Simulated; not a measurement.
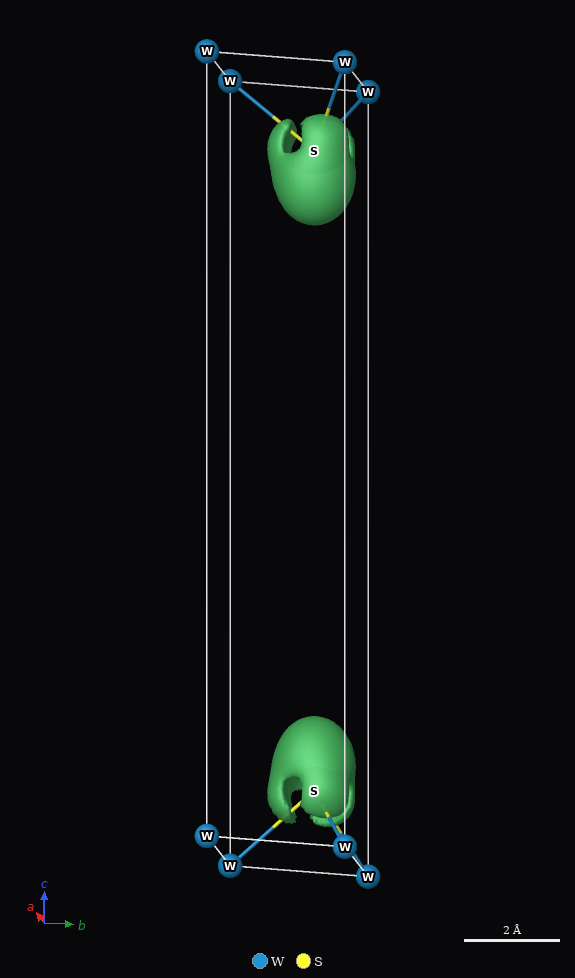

*WS₂. Isosurface of the ELF at 0.8 (green), seen at an oblique angle. Core shells and regions of very low density are left out. Sticks mark near contacts.*

Space group P-6m2; a structure from a database of computed crystals, not necessarily the ambient phase.

All numbers below come from an electronic-structure code, DFT, LDA, PAW with the program's default frozen-core files, scalar-relativistic; relaxation of cell and atoms.

Core electrons are frozen (PAW), and the valence fields are smoothed inside the atomic spheres.

Question: Where are the electrons localised?

Answer: At this value the surface marks out two regions wrapped around S (the valence shell of each), counted in one cell of 3 atoms. Any copies at cell faces, edges or corners count once. Along the contacts the grid gives the following. W–S (2.39 Å): the ELF peaks at about 0.85 in the valence shell of S, 0.8 Å from its nucleus, and is about 0.50 at the midpoint.

Time and hardware: the LDA relaxation behind this (3 atoms in its input) took 15 s of wall time on 2 threads of Arm Neoverse V1, with a peak memory of 0.38 GiB. The host was shared, and the program was a development build.
